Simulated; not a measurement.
**YbGa$_{15}$O$_{24}$: single-point calculation (part 1 of 4)**

The run: single-point calculation of YbGa$_{15}$O$_{24}$ (defect cell, 40 atoms in the cell). Method and program: DFT PBE+U, scalar-relativistic, plane waves, PAW, Ueff = 6 eV on Yb f, spin-polarised.

The structure derives from a Materials Project entry. It belongs to a series of runs on one base structure; here: search for the state of the open shells.

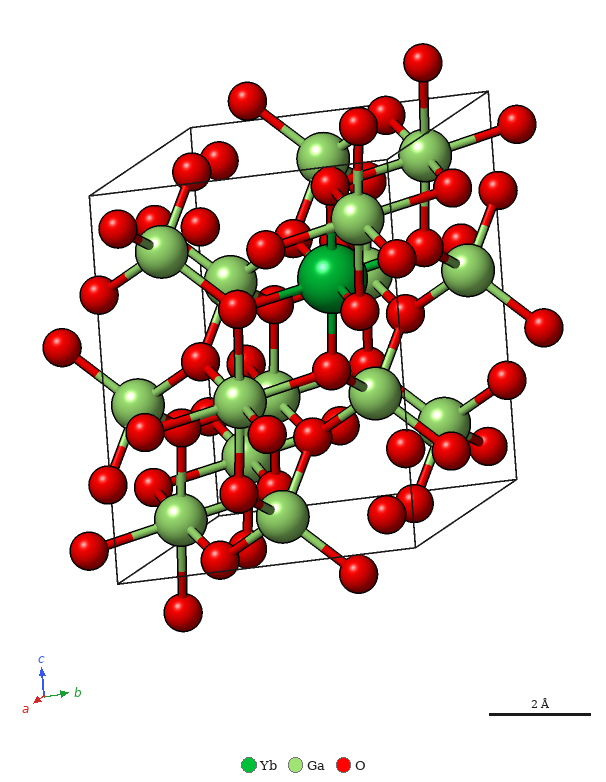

**Figure 1.** The structure as given in the input (ball-and-stick view of the cell of the calculation, seen slightly off an axis; bonded neighbours outside the cell are drawn too). An atom can appear more than once, as a periodic image.

Results in brief:

```tsv
quantity	value
outcome	converged
electrons treated	363
free energy	−84171.6705 eV
Fermi energy	9.169 eV
gap on the k-point mesh	2.20 eV
net moment of the cell	1.00 μB
integrated absolute moment	1.03 μB
largest force (length of the vector)	4.412 eV/Å
hardware	8 threads of Arm Neoverse V1, 24 GiB of memory available, shared host
wall time	30 s (CPU time 3.7 min)
peak memory	1 GiB
```

Remarks:

The k-point mesh is coarse (a preliminary or cheap run), so energies and forces are approximate. The electronic state found may not be the lowest one. The program warns: the state was not tested for a lower one. So coarse a mesh can miss the band edges, so the true gap of this method can be much smaller, or zero. DFT+U on an f shell has many self-consistent states, and spin–orbit coupling is left out here.

Input file:
```yaml
crystal:
  lattice:
    - [-4.8290928131, -1.5416333309, -5.7151521872]
    - [-6.2270641294, 4.6248999927, -0.0062291728]
    - [1.3979713164, 6.1665333236, -5.7089230144]
  atoms:
    - { symbol: Yb, position: [0.6509655917, 0.6660406981, 0.6632108743], spin: 1.0 }
    - { symbol: Ga, position: [0.9009655917, 0.4160406981, 0.4132108743] }
    - { symbol: Ga, position: [0.1509655917, 0.1660406981, 0.1632108743] }
    - { symbol: Ga, position: [0.4009655917, 0.9160406981, 0.9132108743] }
    - { symbol: Ga, position: [0.5990344083, 0.0839593019, 0.0867891257] }
    - { symbol: Ga, position: [0.8490344083, 0.8339593019, 0.8367891257] }
    - { symbol: Ga, position: [0.0990344083, 0.5839593019, 0.5867891257] }
    - { symbol: Ga, position: [0.3490344083, 0.3339593019, 0.3367891257] }
    - { symbol: Ga, position: [0.4648084135, 0.7150436827, 0.3299193413] }
    - { symbol: Ga, position: [0.7148084135, 0.4650436827, 0.0799193413] }
    - { symbol: Ga, position: [0.9648084135, 0.2150436827, 0.8299193413] }
    - { symbol: Ga, position: [0.2148084135, 0.9650436827, 0.5799193413] }
    - { symbol: Ga, position: [0.7851915865, 0.0349563173, 0.4200806587] }
    - { symbol: Ga, position: [0.0351915865, 0.7849563173, 0.1700806587] }
    - { symbol: Ga, position: [0.2851915865, 0.5349563173, 0.9200806587] }
    - { symbol: Ga, position: [0.5351915865, 0.2849563173, 0.6700806587] }
    - { symbol: O, position: [0.5003632182, 0.4916869247, 0.756325611] }
    - { symbol: O, position: [0.7503632182, 0.2416869247, 0.506325611] }
    - { symbol: O, position: [0.0003632182, 0.9916869247, 0.256325611] }
    - { symbol: O, position: [0.2503632182, 0.7416869247, 0.006325611] }
    - { symbol: O, position: [0.7496367818, 0.2583130753, 0.993674389] }
    - { symbol: O, position: [0.9996367818, 0.0083130753, 0.743674389] }
    - { symbol: O, position: [0.2496367818, 0.7583130753, 0.493674389] }
    - { symbol: O, position: [0.4996367818, 0.5083130753, 0.243674389] }
    - { symbol: O, position: [0.412440261, 0.9349517818, 0.1518962289] }
    - { symbol: O, position: [0.662440261, 0.6849517818, 0.9018962289] }
    - { symbol: O, position: [0.912440261, 0.4349517818, 0.6518962289] }
    - { symbol: O, position: [0.162440261, 0.1849517818, 0.4018962289] }
    - { symbol: O, position: [0.837559739, 0.8150482182, 0.5981037711] }
    - { symbol: O, position: [0.087559739, 0.5650482182, 0.3481037711] }
    - { symbol: O, position: [0.337559739, 0.3150482182, 0.0981037711] }
    - { symbol: O, position: [0.587559739, 0.0650482182, 0.8481037711] }
    - { symbol: O, position: [0.0727681825, 0.6002148098, 0.8180309383] }
    - { symbol: O, position: [0.3227681825, 0.3502148098, 0.5680309383] }
    - { symbol: O, position: [0.5727681825, 0.1002148098, 0.3180309383] }
    - { symbol: O, position: [0.8227681825, 0.8502148098, 0.0680309383] }
    - { symbol: O, position: [0.1772318175, 0.1497851902, 0.9319690617] }
    - { symbol: O, position: [0.4272318175, 0.8997851902, 0.6819690617] }
    - { symbol: O, position: [0.6772318175, 0.6497851902, 0.4319690617] }
    - { symbol: O, position: [0.9272318175, 0.3997851902, 0.1819690617] }
  host:
    lattice:
      - [6.2270641294, -1.5416333309, 0.0062291728]
      - [6.2270641294, 1.5416333309, 0.0062291728]
      - [-1.3979713164, 0.0, 5.7089230144]
    atoms:
      - { symbol: Ga, position: [0.3414968551, 0.3414968551, 0.685823534] }
      - { symbol: Ga, position: [0.6585031449, 0.6585031449, 0.314176466] }
      - { symbol: Ga, position: [0.9100739519, 0.9100739519, 0.2052722452] }
      - { symbol: Ga, position: [0.0899260481, 0.0899260481, 0.7947277548] }
      - { symbol: O, position: [0.5039749286, 0.5039749286, 0.7433111707] }
      - { symbol: O, position: [0.4960250714, 0.4960250714, 0.2566888293] }
      - { symbol: O, position: [0.8263039786, 0.8263039786, 0.4356635101] }
      - { symbol: O, position: [0.1736960214, 0.1736960214, 0.5643364899] }
      - { symbol: O, position: [0.1635085038, 0.1635085038, 0.1092008792] }
      - { symbol: O, position: [0.8364914962, 0.8364914962, 0.8907991208] }
basis:
  ecutwfc: 420
  xc_grid: 2
kpoints:
  mp_grid: { grid: [1, 1, 1], shift: [0.0, 0.0, 0.0] }
hamiltonian:
  xc: pbe
  hubbard: { sites: [{ species: Yb, l: f, u_eff: 6.0 }] }
scf:
  occupations: { method: gaussian, width: 0.02 }
output:
  forces: true
  stress: false
  eigenvalues: true
  populations: true
  hubbard: { sites: [{ species: Yb, l: f }] }
magnetization:
  spin_polarized: true
```

Run as:
```bash
dft run input.yaml --threads 8 --pin off --max-ram 16384MiB --backend cpu --events-out ev --progress --plain --runs-dir out
```

The program's output:
```
Yb: projections on atomic orbitals take those of the free atom [Kr 4d10] 4f14 5s2 5p6 5d0 6s2, of charge +0.00 (hamiltonian.pseudopotentials.projection_atoms); the dataset's partial waves leave at most 1.5e-4 of an orbital's norm unspanned inside its sphere
Ga: projections on atomic orbitals take those of the free atom [Ar] 3d10 4s2 4p1, of charge +0.00 (hamiltonian.pseudopotentials.projection_atoms); the dataset's partial waves leave at most 1.1e-6 of an orbital's norm unspanned inside its sphere
O: projections on atomic orbitals take those of the free atom [He] 2s2 2p4, of charge +0.00 (hamiltonian.pseudopotentials.projection_atoms); the dataset's partial waves leave at most 1.9e-8 of an orbital's norm unspanned inside its sphere
Engine: dft, aarch64-unknown-linux-gnu
Pseudopotentials: kind: paw
Pseudopotential: Yb, paw, valence charge 24, recommended cutoff 420 eV (normal), Yb.paw
Pseudopotential: Ga, paw, valence charge 13, recommended cutoff 420 eV (normal), Ga.paw
Pseudopotential: O, paw, valence charge 6, recommended cutoff 420 eV (normal), O.paw
Functional definition: PBE
  parameter kappa = 0.804
  parameter beta = 0.06672455060314922
  exchange = pbe_x(kappa = kappa, mu = beta*pi^2/3)
  correlation = pbe_c(beta = beta)
Crystal: 40 atoms, lattice volume = 438.546 Å³
Basis set: ecut = 420 eV, 8573 PW (Γ), exchange–correlation on 108×108×120 points (8 copies of the dense FFT grid, shifted against one another)
Bands: 222, of which v1, the nominal top of the filled ones, is band 182 counted from 1 (181 counted from 0)
Symmetry: 1 space group operations
Space group: P1 (ITA 1), of the structure as read, at distance tolerance 7.6e-5 Å
Magnetic group: BNS 1.1 (UNI 1), of the structure as read, at distance tolerance 7.6e-5 Å
k-points: 1
Non-local potential: Yb, projectors of the file, l = 0: 3, l = 1: 2, l = 2: 2, l = 3: 3
Non-local potential: Ga, projectors of the file, l = 0: 2, l = 1: 2, l = 2: 3, l = 3: 1
Non-local potential: O, projectors of the file, l = 0: 2, l = 1: 2, l = 2: 1
PAW form: soft (Blöchl's): semilocal exchange-correlation on the pseudo side does not see the compensation charge
PAW one-centre angular grid: Yb, 590 points (default); XC on 64 Gauss nodes
PAW one-centre angular grid: Ga, 590 points (default); XC on 64 Gauss nodes
PAW one-centre angular grid: O, 110 points (default); XC on 64 Gauss nodes
Initial density: superposition of atomic densities (chi_scale 0.1, normalization cell, long waves kept (reshape's long-wave potential 0.53 eV rms))
Starting moments: Σ|m| = 1 μB on 1 of 40 sites
Initial wavefunctions: pseudopotential atomic-orbital guess
Functional: x = pbe(κ = 0.804, μ = 0.2195149727645171), c = pbe(β = 0.06672455060314922)
```
